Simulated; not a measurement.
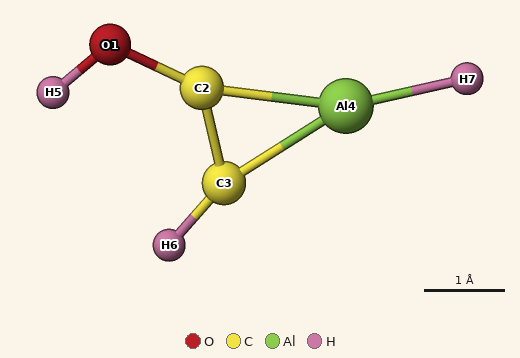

The structure (ball-and-stick view, seen at a tilt; atoms are numbered from 1 in the order of the input). Sticks mark near contacts.

# Single-point calculation of C2H3AlO

System: C2H3AlO, SMILES O[C]1=[CH][AlH]1.
Method: RKS PBE-D4/def2-TZVPP.

The geometry is a minimum found at another level. The geometry comes from this level: PBE0-D4/def2-TZVP.

### The input
```yaml
crystal:
  periodic: [false, false, false]
  atoms:
    - {symbol: O, position_ang: [-1.748550, 0.242863, -0.476463]}
    - {symbol: C, position_ang: [-0.429012, 0.154808, -0.288744]}
    - {symbol: C, position_ang: [0.304026, -0.400287, 0.729111]}
    - {symbol: Al, position_ang: [1.401307, 0.331769, -0.568095]}
    - {symbol: H, position_ang: [-2.205816, -0.174992, 0.267777]}
    - {symbol: H, position_ang: [-0.055276, -0.902613, 1.627417]}
    - {symbol: H, position_ang: [2.733332, 0.748452, -1.290993]}
basis:
  gaussian: {orbitals: def2-TZVPP}
hamiltonian: {xc: pbe, dispersion: d4}
```

Machine: 2 threads of Intel Xeon, 11 GiB of memory available, shared host.

Launch command:
```bash
dft run in.yaml --threads 2 --pin off --events-out ev --progress --plain --max-ram 4352MiB
```

### The program's output
```
Functional definition: PBE
  name "PBE"
  cite "Perdew, Burke & Ernzerhof, Phys. Rev. Lett. 77, 3865 (1996) doi:10.1103/PhysRevLett.77.3865"
  parent pbe
  parameter kappa = 0.804
  parameter beta = 0.06672455060314922
  exchange = pbe_x(kappa = kappa, mu = beta*pi^2/3)
  correlation = pbe_c(beta = beta)
957 factors; their error is unknown
mean field evaluation 1: about -10743.9891 eV, gradient 7.6e1 eV
mean field evaluation 2: about -10650.0170 eV, gradient 1.7e2 eV
mean field evaluation 4: about -10756.2038 eV, gradient 2.6e1 eV
mean field evaluation 8: about -10757.9058 eV, gradient 3.4e-1 eV
mean field evaluation 16: about -10757.8896 eV, gradient 9.4e-5 eV
mean field -10757.88957439 eV, -395.3451498995 hartree, gradient 2.7e-5 eV, S^2 0.000000; 0 other end points of the search recorded, 0 dependent functions left out
reference -10757.88961435 eV, -395.3451513679 hartree; 18, 18 occupied and 159, 159 virtual orbitals, 957 factors
Total energy: -10758.01015857 eV, -395.3495812864 hartree
```

### Key numbers

```csv
quantity,value
outcome,converged
total energy,−10758.0102 eV
mean-field energy,−10757.8896 eV
dispersion energy,−0.1205 eV
SCF solution under orbital rotations,stable
wall time,1.1 s (CPU time 2 s)
peak memory,0.19 GiB
```
